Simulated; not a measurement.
# CoC₂N₂S₂: which moments are parallel?

CoC₂N₂S₂ (space group C2/m, No. 12). Collinear spins, PBEsol+U. Red arrows stand for moments up, blue ones for moments down; the arrows' direction in space is only a way to draw them. Other atoms are drawn small. Thin lines mark a cell that repeats in the calculation.

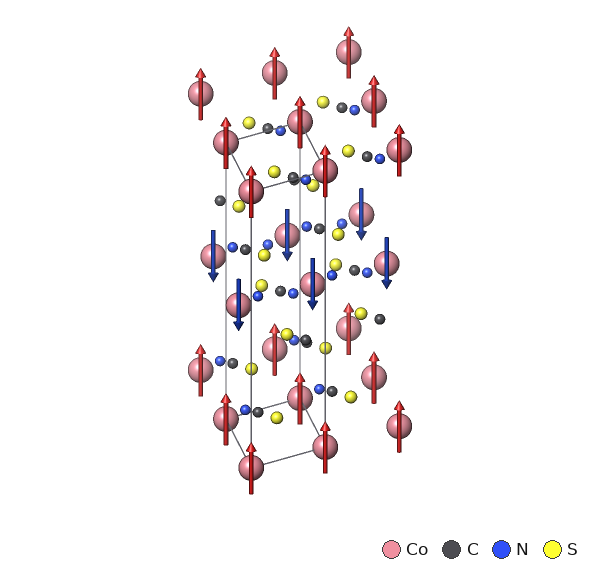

The Co atoms carry 2.43 μB each, as the program attributes them to the atoms. Counted once each, as many moments point up as down, so the order is antiferromagnetic; the picture shows some atoms more than once. Seen from any one Co atom, both Co at 3.73 Å are parallel; all four Co at 5.62 Å are parallel; both Co at 6.17 Å are antiparallel. Whether this order is the lowest in energy takes runs of other orders to tell.

Measured cost: 39 s on 8 threads of Arm Neoverse V2, shared host (SCF, PBEsol+U, spin-polarised, CoC2S2N2, 14 atoms, k-mesh 10×10×3, cutoff 420 eV).
